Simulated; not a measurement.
Geometry relaxation of CuI

CuI (P4/nmm, 4 atoms in the cell), computed with DFT PBE+D3(BJ), scalar-relativistic, plane waves, PAW, no spin polarisation.

The structure derives from a Materials Project entry.

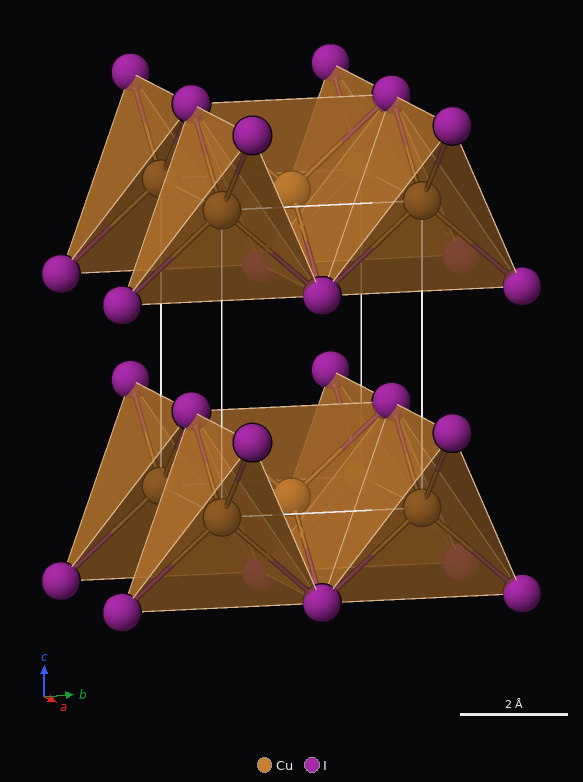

**Figure 1.** The structure as given in the input (polyhedral view of the cell of the calculation, seen slightly off an axis; polyhedra are completed across the faces of the cell).

Results in brief:

- outcome: converged
- space group (tolerance 0.01 Å): P4/nmm (129)
- electrons treated: 72
- free energy: −28278.0144 eV
- Fermi energy: 12.238 eV
- gap on the k-point mesh: 1.53 eV
- pressure: 4.20 GPa
- final volume: 89.63 Å³
- largest force (length of the vector) at the end: 0.025 eV/Å
- final cell: a = 3.921 Å, b = 3.921 Å, c = 5.830 Å, α = 90.00°, β = 90.00°, γ = 90.00°
- hardware: 2 threads of Intel Xeon (Granite Rapids), 32 GiB of memory available, shared host
- wall time: 4 s (CPU time 7.5 s)
- peak memory: 0.5 GiB

Input:
```yaml
crystal:
  lattice:
    - [3.920717342, 0.0, 0.0]
    - [0.0, 3.920717342, 0.0]
    - [0.0, 0.0, 5.8304162831]
  atoms:
    - { symbol: Cu, position: [0.5, 0.5, 0.0] }
    - { symbol: Cu, position: [0.0, 0.0, 0.0] }
    - { symbol: I, position: [0.5, 0.0, 0.2945163168] }
    - { symbol: I, position: [0.0, 0.5, 0.7054836832] }
basis:
  ecutwfc: 420
kpoints:
  mp_grid: { grid: [6, 6, 4] }
hamiltonian:
  xc: pbe
  dispersion: d3bj
scf:
  occupations: { method: gaussian, width: 0.1 }
output:
  forces: true
  stress: true
  eigenvalues: true
relax:
  adjacent_minimum: "off"
  f_tol: 0.05
  max_steps: 60
  cell: { stress_tol: 0.3, p_target: 4.23 }
```

Command:
```bash
dft run input.yaml --threads 2 --pin off --max-ram 5120MiB --backend cpu --events-out ev --progress --plain --runs-dir out
```

Log:
```
Engine: dft, x86_64-unknown-linux-gnu
Pseudopotentials: kind: paw
Pseudopotential: Cu, paw, valence charge 19, recommended cutoff 420 eV (normal), Cu.paw
Pseudopotential: I, paw, valence charge 17, recommended cutoff 420 eV (normal), I.paw
Functional definition: PBE
  parameter kappa = 0.804
  parameter beta = 0.06672455060314922
  exchange = pbe_x(kappa = kappa, mu = beta*pi^2/3)
  correlation = pbe_c(beta = beta)
Crystal: 4 atoms, lattice volume = 89.625 Å³
Basis set: ecut = 420 eV, 1787 PW (Γ), exchange–correlation on 54×54×80 points (8 copies of the dense FFT grid, shifted against one another)
Bands: 44, of which v1, the nominal top of the filled ones, is band 36 counted from 1 (35 counted from 0)
Symmetry: 16 space group operations
Space group: P4/nmm (ITA 129), of the structure as read, at distance tolerance 4.5e-5 Å
k-points: 30 of 144
Non-local potential: Cu, projectors of the file, l = 0: 3, l = 1: 2, l = 2: 3, l = 3: 1
Non-local potential: I, projectors of the file, l = 0: 2, l = 1: 2, l = 2: 2, l = 3: 2
PAW form: soft (Blöchl's): semilocal exchange-correlation on the pseudo side does not see the compensation charge
PAW one-centre angular grid: Cu, 590 points (default); XC on 64 Gauss nodes
PAW one-centre angular grid: I, 590 points (default); XC on 64 Gauss nodes
Initial density: superposition of atomic densities (neutral atoms: chi_scale 0, normalization atom), corrected by the library's trained network
Initial wavefunctions: pseudopotential atomic-orbital guess
Functional: x = pbe(κ = 0.804, μ = 0.2195149727645171), c = pbe(β = 0.06672455060314922)
SCF iter   1: F=—  HF=-28278.014923 eV  |F-HF|=—  |Δ(HF+E_count)|=         —  Δρ=1.64e-3  dr2=6.09e-3  ethr=1.77e-3  ⟨swp⟩=8.3  Hψ=5763  notcnv=0  defer=1
preconditioner: auto → Resta (q_TF=auto, 2.631 Å⁻¹)  ε∞=6.9  [insulator: Δε(μ)=1.529 eV  Ē_g=9.699 eV  σ=0.100 eV  W_gap=1.00  n_scr=28 (ndim 8)  ℏωp=23.5 eV  f_vac=0.062  D(μ)=0.00/eV (n_scr^D=0)  ε∞_Penn≈6.9]
SCF iter   2: F=—  HF=-28278.014388 eV  |F-HF|=—  |Δ(HF+E_count)|=   5.35e-4  Δρ=7.77e-4  dr2=7.00e-4  ethr=8.46e-6  ⟨swp⟩=2.4  Hψ=2349  notcnv=0  defer=4
SCF iter   3: F=—  HF=-28278.014505 eV  |F-HF|=—  |Δ(HF+E_count)|=   1.18e-4  Δρ=9.00e-4  dr2=6.38e-4  ethr=9.72e-7  ⟨swp⟩=2.0  Hψ=2216  notcnv=0  defer=4
SCF iter   4: F=—  HF=-28278.014421 eV  |F-HF|=—  |Δ(HF+E_count)|=   8.46e-5  Δρ=3.60e-4  dr2=6.30e-5  ethr=8.86e-7  ⟨swp⟩=2.0  Hψ=1630  notcnv=0  defer=4
SCF iter   5: F=—  HF=-28278.014415 eV  |F-HF|=—  |Δ(HF+E_count)|=   6.14e-6  Δρ=1.16e-4  dr2=9.02e-6  ethr=8.75e-8  ⟨swp⟩=2.0  Hψ=1696  notcnv=0  defer=4
SCF iter   6: F=—  HF=-28278.014419 eV  |F-HF|=—  |Δ(HF+E_count)|=   4.36e-6  Δρ=2.31e-5  dr2=6.70e-7  ethr=1.25e-8  ⟨swp⟩=2.0  Hψ=1783  notcnv=0  defer=4
SCF iter   7: F=—  HF=-28278.014419 eV  |F-HF|=—  |Δ(HF+E_count)|=   4.55e-8  Δρ=8.98e-6  dr2=1.10e-7  ethr=9.30e-10  ⟨swp⟩=2.0  Hψ=1707  notcnv=0  defer=4
SCF iter   8: F=-28278.014419 eV  HF=-28278.014419 eV  |F-HF|=2.61e-9  |Δ(HF+E_count)|=   7.17e-8  Δρ=2.47e-6  dr2=6.17e-9  ethr=1.39e-10  ⟨swp⟩=9.6  Hψ=5710  notcnv=0
SCF 1 converged in 8 iterations: F = -28278.014419 eV  dr2 = 6.17e-9
  greatest PAW one-centre occupation: 1.000 electrons in one spin orbital (limit 2), on the Cu atom at site 1 (counted from 0), in its partial waves of l = 0
relax step   1: F+E_penalty+E_count = -28278.01441915 eV  Δ(F+E_penalty+E_count) = +0.000e0 eV  max|allowed force component| = 2.493e-2 eV/Å  Δτ_max = 0.0000 Å  P = +4.205 GPa  Ω = 89.625 Å³  (8 SCF iters, dr2 threshold 1.00e-7 eV, accepted)
Initial density: handed on by an earlier stage of this run
Initial wavefunctions: pseudopotential atomic-orbital guess (no wavefunctions were taken with the density)
iter 1 solved again at ethr=3.99e-7 eV; its pass at ethr=3.10e-3 eV (dr2=2.87e-4 eV) is discarded
SCF iter   1: F=—  HF=-28278.014425 eV  |F-HF|=—  |Δ(HF+E_count)|=         —  Δρ=3.10e-6  dr2=6.00e-9  ethr=3.99e-7  ⟨swp⟩=3.0  Hψ=8644  notcnv=0
eigensolver tolerance schedule: the retry pair's looser diagonalisation over-reported the residual by 47803.99 of it (diagonalisation noise at an unbounded share of the residual, at the tolerance the schedule requests for it); recorded, not acted on — ethr = c·dr2/N_el stays at c = 1.0e-1
preconditioner: auto → Resta (q_TF=auto, 2.631 Å⁻¹)  ε∞=6.9  [insulator: Δε(μ)=1.526 eV  Ē_g=9.716 eV  σ=0.100 eV  W_gap=1.00  n_scr=28 (ndim 8)  ℏωp=23.5 eV  f_vac=0.061  D(μ)=0.00/eV (n_scr^D=0)  ε∞_Penn≈6.9]
SCF iter   2: F=—  HF=-28278.014419 eV  |F-HF|=—  |Δ(HF+E_count)|=   6.32e-6  Δρ=1.74e-6  dr2=3.85e-9  ethr=8.34e-12  ⟨swp⟩=3.3  Hψ=3289  notcnv=0
SCF iter   3: F=—  HF=-28278.014419 eV  |F-HF|=—  |Δ(HF+E_count)|=   1.79e-9  Δρ=2.01e-6  dr2=2.80e-9  ethr=5.35e-12  ⟨swp⟩=2.1  Hψ=1835  notcnv=0
SCF iter   4: F=—  HF=-28278.014419 eV  |F-HF|=—  |Δ(HF+E_count)|=   1.62e-9  Δρ=1.86e-6  dr2=2.27e-9  ethr=3.88e-12  ⟨swp⟩=2.0  Hψ=2323  notcnv=0
SCF iter   5: F=-28278.014419 eV  HF=-28278.014419 eV  |F-HF|=9.82e-11  |Δ(HF+E_count)|=  1.38e-10  Δρ=3.08e-7  dr2=1.94e-10  ethr=2.00e-12  ⟨swp⟩=4.5  Hψ=5272  notcnv=0
SCF 2 converged in 5 iterations: F = -28278.014419 eV  dr2 = 1.94e-10
relax step   2: F+E_penalty+E_count = -28278.01441915 eV  Δ(F+E_penalty+E_count) = -3.711e-9 eV  max|allowed force component| = 2.490e-2 eV/Å  Δτ_max = 0.0000 Å  P = +4.205 GPa  Ω = 89.625 Å³  stress off target by 6.52e-2 GPa  SCF on the basis re-selected at this cell (its energy is not comparable with the rows above)  (5 SCF iters)
```

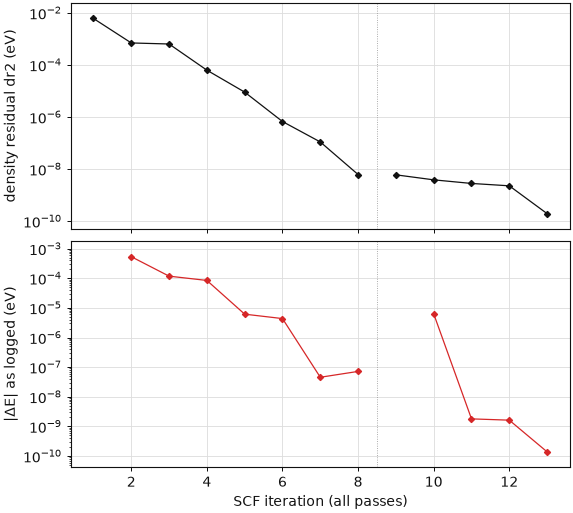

**Figure 2.** Convergence of the self-consistent field: density residual dr2 and size of the energy change against the SCF iteration. The dotted lines part the SCF passes of the relaxation: geometry steps, rejected trials and re-solves on a re-selected basis. The passes take 8 and 5 iterations.

```
basis re-selected at this cell: Δ(F+E_penalty+E_count) = -3.711e-9 eV, ΔP = +0.000 GPa vs the last step (what re-selecting the basis moved, of the pressure what is left beyond the Pulay correction that the steps carried, after the strain that the cell walked since its last selection, with what the two solves' SCF thresholds leave and, on support functions, any second-order correction that the steps lacked; it is no measure of the basis error at this ecutwfc). This SCF's stress stands 6.52e-2 GPa from its target on what of the cell is left free (relax.cell.stress_tol is 3.00e-1 GPa) and its largest allowed force component is 2.49e-2 eV/Å (relax.f_tol is 5.00e-2 eV/Å): within both
SCF converged after 5 iterations
Free energy (F): -28278.014419 eV
Harris-Foulkes:  -28278.014419 eV  (|F-HF|=9.82e-11)
Internal energy: -28278.014419 eV  (E = F + TS)
E sigma→0 (E₀):  -28278.014419 eV
Fermi energy:    12.238137 eV
--- Per-component energies (eV) ---
  E_band       = -1530.287217
  E_kinetic    = 983.269058
  E_local      = -14922.514019  (includes V_loc(G=0)·N_el)
  E_nonlocal   = 621.026973
  E_hartree    = 7024.023986
  E_xc         = -434.364704
  E_vxc        = -487.368000  (∫ρ·V_xc dr)
  E_paw        = -12977.948174  (= ΣΔE_a)
  E_vpaw       = -1772.750433  (= ΣTr[D̂ρ^β])
  E_aug_tail   = 0.000563  (compensation charges beyond the density's cutoff)
  E_ewald      = -8569.784141
  E_disp       = -1.723962  (pairwise vdW)
  E_smearing   = -0.000000  (= −TS)
  E_closure    = -0.000000  (closes the sum)
  Σ components = -28278.014419   (vs F -28278.014419, Δ=0.00e0)
--- Forces (eV/Å), atoms counted from 1 ---
  atom   1  Cu     0.00000000     0.00000000     0.00000000
  atom   2  Cu     0.00000000     0.00000000    -0.00000000
  atom   3  I      0.00000000     0.00000000     0.02489745
  atom   4  I      0.00000000     0.00000000    -0.02489745
  max |Σ_I F_I| component: 0.00e0 eV/Å
--- Stress (GPa, compression-positive) ---
        4.164795       0.000000       0.000000
        0.000000       4.164795       0.000000
        0.000000       0.000000       4.284611
  P = ⅓ Tr σ = 4.2047 GPa (42.047 kbar)
--- Band table (eV; the first three rows and the last of 30) ---
  k-point 0: bands = ["-100.6938", "-100.6910", "-58.1142", "-58.1142", "-58.0941", "-58.0941", "-58.0909", "-58.0872", "-34.4873", "-34.4861", "-34.4754", "-34.4754", "-34.4722", "-34.4722", "-34.4244", "-34.4229", "-34.4191", "-34.4171", "-3.4092", "-2.0764", "4.5586", "7.3118", "7.4424", "7.4424", "7.6276", "7.6276", "8.1476", "8.8400", "9.0403", "9.5320", "9.5525", "9.5525", "9.9120", "10.0047", "11.4730", "11.4730", "12.9988", "14.3484", "14.8617", "15.8799", "15.8799", "16.5673", "19.6463", "20.6460"]
  k-point 1: bands = ["-100.6938", "-100.6910", "-58.1142", "-58.1142", "-58.0941", "-58.0941", "-58.0909", "-58.0872", "-34.4873", "-34.4860", "-34.4753", "-34.4753", "-34.4722", "-34.4722", "-34.4242", "-34.4231", "-34.4191", "-34.4171", "-3.2596", "-2.3091", "4.9776", "6.9266", "7.1955", "7.1955", "7.9779", "7.9779", "8.1478", "8.8964", "9.0584", "9.5319", "9.6386", "9.6386", "9.6638", "9.9120", "11.0388", "11.0388", "13.8625", "14.5000", "15.1631", "15.8774", "16.5077", "16.5077", "18.1076", "20.8409"]
  k-point 2: bands = ["-100.6938", "-100.6910", "-58.1142", "-58.1142", "-58.0941", "-58.0941", "-58.0909", "-58.0872", "-34.4874", "-34.4860", "-34.4753", "-34.4753", "-34.4723", "-34.4723", "-34.4241", "-34.4232", "-34.4190", "-34.4172", "-2.9613", "-2.6860", "5.9003", "6.0134", "7.0823", "7.0823", "8.1479", "8.2030", "8.2030", "8.9455", "9.0767", "9.4568", "9.5318", "9.8341", "9.8341", "9.9120", "10.5265", "10.5265", "14.9866", "15.0142", "15.1710", "15.4411", "16.3807", "17.2674", "17.2674", "20.4357"]
  k-point 29: bands = ["-100.6924", "-100.6924", "-58.1161", "-58.1161", "-58.0924", "-58.0924", "-58.0890", "-58.0890", "-34.4856", "-34.4856", "-34.4759", "-34.4759", "-34.4725", "-34.4725", "-34.4206", "-34.4206", "-34.4189", "-34.4189", "-2.0214", "-2.0214", "5.7356", "5.7356", "6.1566", "6.1566", "6.9622", "6.9622", "8.5058", "8.5058", "8.7706", "8.7706", "9.1391", "9.1391", "9.3046", "9.3046", "10.1697", "10.1697", "15.7159", "15.7159", "15.9751", "15.9751", "17.2537", "17.2537", "17.4818", "17.4818"]
--- Relaxed structure (1 steps of the walk, 1 accepted, 1 SCFs on fresh bases) ---
  F+E_penalty+E_count = -28278.01441915 eV   max|allowed force component| = 2.490e-2 eV/Å   (the final SCF, on the basis selected at the relaxed cell)
  cell:  # Å, volume = 89.6253 Å³
    - [3.920717342, 0.0, 0.0]
    - [0.0, 3.920717342, 0.0]
    - [0.0, 0.0, 5.8304162831]
  atoms:
    - { symbol: Cu, position: [0.5, 0.5, 0.0] }
    - { symbol: Cu, position: [0.0, 0.0, 0.0] }
    - { symbol: I, position: [0.5, 0.0, 0.29451631680000007] }
    - { symbol: I, position: [0.0, 0.5, 0.7054836832] }
```

Trajectory as extended XYZ (Å, eV, eV/Å), 2 frames, from step=1 to step=2:
```
4
Lattice="3.9207 0.0000 0.0000 0.0000 3.9207 0.0000 0.0000 0.0000 5.8304" Properties=species:S:1:pos:R:3:forces:R:3 step=1 energy=-28278.01442 pressure_GPa=4.20
Cu    1.9604    1.9604    0.0000    0.0000   0.0000   0.0000
Cu    0.0000    0.0000    0.0000    0.0000   0.0000   0.0000
I     1.9604    0.0000    1.7172    0.0000   0.0000   0.0249
I     0.0000    1.9604    4.1133    0.0000   0.0000  -0.0249
4
Lattice="3.9207 0.0000 0.0000 0.0000 3.9207 0.0000 0.0000 0.0000 5.8304" Properties=species:S:1:pos:R:3:forces:R:3 step=2 energy=-28278.01442 pressure_GPa=4.20
Cu    1.9604    1.9604    0.0000    0.0000   0.0000   0.0000
Cu    0.0000    0.0000    0.0000    0.0000   0.0000   0.0000
I     1.9604    0.0000    1.7172    0.0000   0.0000   0.0249
I     0.0000    1.9604    4.1133    0.0000   0.0000  -0.0249
```

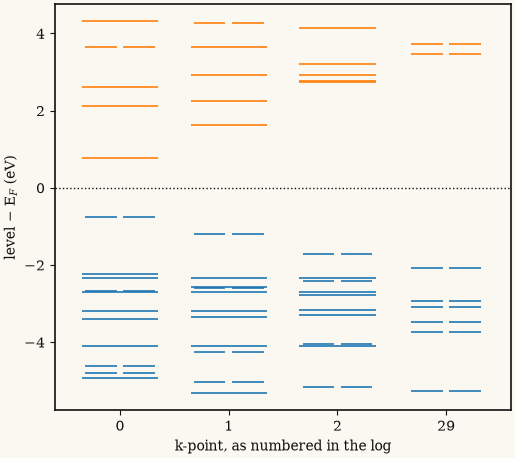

**Figure 3.** Kohn–Sham levels near the Fermi level (dotted) at the few k-points that the log prints; levels within 0.02 eV of each other stand side by side. Among these points the highest filled and lowest empty levels are 1.53 eV apart, which is the gap on the mesh.
